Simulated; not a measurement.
## Single-point calculation, with input and output: AlPCl3F3

System: AlPCl3F3 (Al(PF3)Cl3), multiplicity 3.
Method: UKS wB97M-V/def2-SVP.

Some settings of this run were made unusual or wrong on purpose. The geometry comes from this level: PBE-D4/def2-SVP. Figures and captions count atoms from 1; the log counts them from 0 in places.

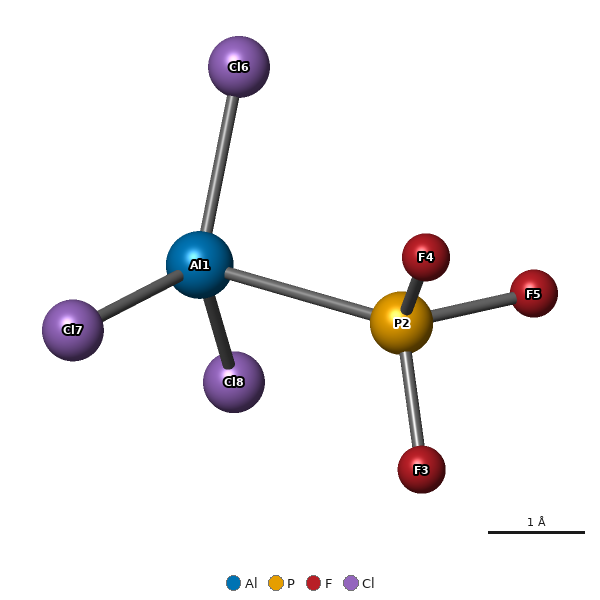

**Figure 1.** The input geometry (ball-and-stick view, seen at a tilt; atoms are numbered from 1 in the order of the input). Sticks mark near contacts.

**Input**
```yaml
crystal:
  periodic: [false, false, false]
  atoms:
    - {symbol: Al, position_ang: [-0.002656, 0.003574, -1.447093]}
    - {symbol: P, position_ang: [0.002510, -0.003044, 1.061953]}
    - {symbol: F, position_ang: [-1.408840, 0.040139, 1.797821]}
    - {symbol: F, position_ang: [0.748017, 1.196362, 1.797715]}
    - {symbol: F, position_ang: [0.670862, -1.249661, 1.793362]}
    - {symbol: Cl, position_ang: [2.098451, -0.049157, -1.673055]}
    - {symbol: Cl, position_ang: [-1.007867, 1.850992, -1.660941]}
    - {symbol: Cl, position_ang: [-1.100477, -1.789214, -1.669752]}
basis:
  gaussian: {orbitals: def2-SVP, final_grid: {core_spheres: 1, valence_spheres: 1, degree: 5}}
magnetization: {spin_polarized: true, initial_magnetization: 2}
hamiltonian: {xc: {name: wB97M-V}}
scf: {omitted_lower_state_checks: [starts]}
output: {forces: true}
```

Hardware: 4 threads of Intel Xeon @ 2.70GHz, 180 GiB of memory available, shared host.

Launch command:
```bash
dft run in.yaml --threads 4 --pin off --events-out ev --progress --plain --max-ram 4787MiB
```

**What the program printed**
```
Functional definition: wB97M-V
  name "wB97M-V"
  cite "Mardirossian & Head-Gordon, J. Chem. Phys. 144, 214110 (2016) doi:10.1063/1.4952647"
  cite "Becke, J. Chem. Phys. 107, 8554 (1997) doi:10.1063/1.475007"
  cite "Vydrov & Van Voorhis, J. Chem. Phys. 133, 244103 (2010) doi:10.1063/1.3521275"
  # Of w^i u^j: cxij and so on, Table III.
  parameter omega = 0.3/bohr
  parameter cx = 0.15
  parameter cx01 = 1.007
  parameter cx10 = 0.259
  parameter css00 = 0.443
  parameter css04 = -1.437
  parameter css10 = -4.535
  parameter css20 = -3.390
  parameter css43 = 4.278
  parameter cos00 = 1.000
  parameter cos10 = 1.358
  parameter cos20 = 2.924
  parameter cos21 = -8.812
  parameter cos60 = -1.390
  parameter cos61 = 9.142
  parameter b = 6.0
  parameter c = 0.01
  gx(w, u) = 1 - cx + cx01*u + cx10*w
  gss(w, u) = css00 + css04*u^4 + css10*w + css20*w^2 + css43*w^4*u^3
  gos(w, u) = cos00 + cos10*w + (cos20 + cos21*u)*w^2 + (cos60 + cos61*u)*w^6
  exchange = spin_sum(e_x_unif_sr(omega)*gx(b97_w, b97_u_x)) + cx*exact_x_sr(omega) + exact_x_lr(omega)
  correlation = spin_sum(e_c_pw_mod_same_spin*gss(b97_w, b97_u_same))
      + integral(e_c_pw_mod_opposite_spin*gos(b97_w_opposite, b97_u_opposite)) + vv10(b, c)
these checks for a lower state are left out or cut short: starts
1180 factors; integrals over basis functions are off by at most 9.3e-4 eV
287 factors; integrals over basis functions are off by at most 5.9e-6 eV
mean field evaluation 1: about -61570.2924 eV, gradient 3.6e1 eV
mean field evaluation 2: about -61567.2316 eV, gradient 4.9e1 eV
mean field evaluation 4: about -61578.3987 eV, gradient 3.1e0 eV
mean field evaluation 8: about -61554.5395 eV, gradient 5.9e0 eV
mean field evaluation 16: about -61554.8046 eV, gradient 7.9e-2 eV
mean field -61554.82603474 eV, -2262.0981334170 hartree, gradient 6.6e-6 eV, S^2 2.004957; 0 other end points of the search recorded, 0 dependent functions left out
the calculation of the forces begins
reference -61554.82604359 eV, -2262.0981337425 hartree; 54, 52 occupied and 78, 80 virtual orbitals, 1180 factors
Total energy: -61554.82604359 eV, -2262.0981337425 hartree
Atom 0 at    -0.002656     0.003574    -1.447093 Å, force    -0.090950     0.007125    -0.152392 eV/Å
Atom 1 at     0.002510    -0.003044     1.061953 Å, force    -3.568974     0.342271     5.633225 eV/Å
Atom 2 at    -1.408840     0.040139     1.797821 Å, force     5.123546    -0.223970    -2.693760 eV/Å
Atom 3 at     0.748017     1.196362     1.797715 Å, force    -0.818976    -6.564573    -1.132498 eV/Å
Atom 4 at     0.670862    -1.249661     1.793362 Å, force    -0.400993     6.446221    -1.015698 eV/Å
Atom 5 at     2.098451    -0.049157    -1.673055 Å, force    -0.555358     0.008891     0.259296 eV/Å
Atom 6 at    -1.007867     1.850992    -1.660941 Å, force     0.161191     0.293185    -0.455694 eV/Å
Atom 7 at    -1.100477    -1.789214    -1.669752 Å, force     0.150514    -0.309149    -0.442480 eV/Å
Dipole moment:     0.049357    -0.003538     0.210148 e Å
Checks for a lower state left out: starts
```

**What the run reported**

```csv
quantity,value
outcome,converged
total energy,−61554.8260 eV
⟨S²⟩,2.005
SCF solution under orbital rotations,stable
largest force (length of the vector),6.712 eV/Å
dipole moment,1.04 D
wall time,21 s (CPU time 76 s)
peak memory,0.74 GiB
```

A setting was made wrong on purpose: grid. The program still converged, but the numbers can't be taken as results for the intended system.
